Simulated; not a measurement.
# The band structure of CdS

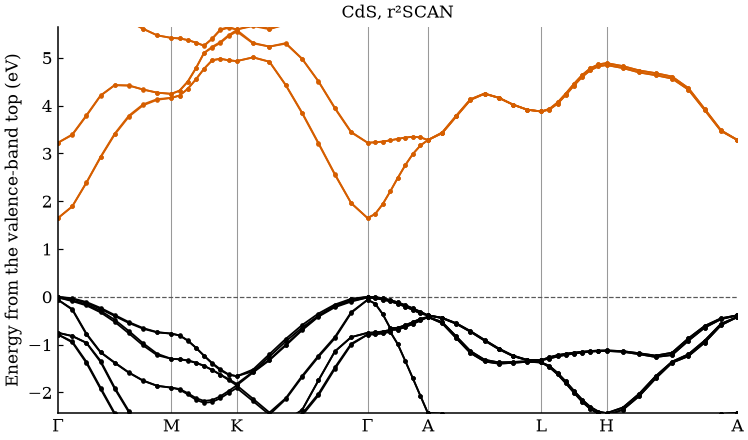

Greenockite (CdS) in the hexagonal space group P6₃mc; a = 4.150 Å and c = 6.737 Å. These bands were calculated with the r²SCAN functional and spin–orbit coupling (a plane-wave cutoff of 500 eV and 9 × 9 × 4 k-points). Dots are the computed points. Zero is the top of the valence band.

Both band edges lie at Γ on this path. The smallest gap on the path, 1.65 eV, is a vertical one to within 0.01 eV.

```
point  highest filled (eV)  lowest empty (eV)  difference (eV)
    Γ                 0.00               1.65             1.65
    M                −0.77               4.16             4.93
    K                −1.66               4.93             6.59
    A                −0.39               3.28             3.67
    L                −1.33               3.88             5.20
    H                −1.12               4.85             5.97
```

Measured cost of the runs behind these results (r2SCAN, spin-orbit, CdS, 4 atoms, k-mesh 9×9×4, cutoff 500 eV), all on 4 threads of Intel Xeon Platinum 8259CL at 2.50GHz (Skylake/Cascade Lake), shared host:

| run | dense mesh | wall time |
| --- | --- | --- |
| SCF | – | 34 s |
| SCF, dense-mesh levels and bands, from a saved state | 12×12×6 | 87 s |
